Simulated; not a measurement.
# CH₃Cl: density of states, PBEsol, LDA and r²SCAN

CH₃Cl (space group Cmc2₁, No. 36), a = 6.501 Å, b = 5.121 Å and c = 7.652 Å. The same cell was run with PBEsol, LDA and r²SCAN. Each set counts from its own valence-band top. Curves are smoothed (Gaussian, σ = 0.1 eV).

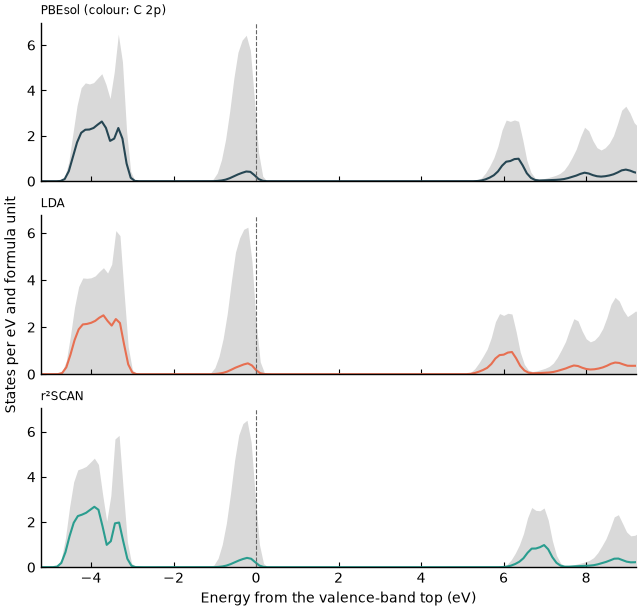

Means are taken over the group of filled bands that holds most of a shell.

```
 level  gap (eV)  mean energy of filled C 2p (eV)
PBEsol      5.42                            −3.81
   LDA      5.21                            −3.81
r²SCAN      6.06                            −3.92
```

r²SCAN gives the widest gap, 6.06 eV, and LDA the narrowest, 5.21 eV. Counted from the valence-band top, the filled C 2p states lie at −3.81 eV on average with PBEsol and at −3.92 eV with r²SCAN.

The structure is taken as given: this run doesn't tell whether it is the form that the compound takes at room conditions.

Unless a measurement is named, the values are calculated.

Run times and hardware (SCF, bands and DOS, H3CCl, 10 atoms, k-mesh 6×6×4, dense mesh 10×10×6), all on 2 threads of Arm Neoverse V2, shared host:

| level | cutoff | wall time |
| --- | --- | --- |
| PBEsol | 420 eV | 42 s |
| LDA | 420 eV | 42 s |
| r2SCAN | 500 eV | 78 s |
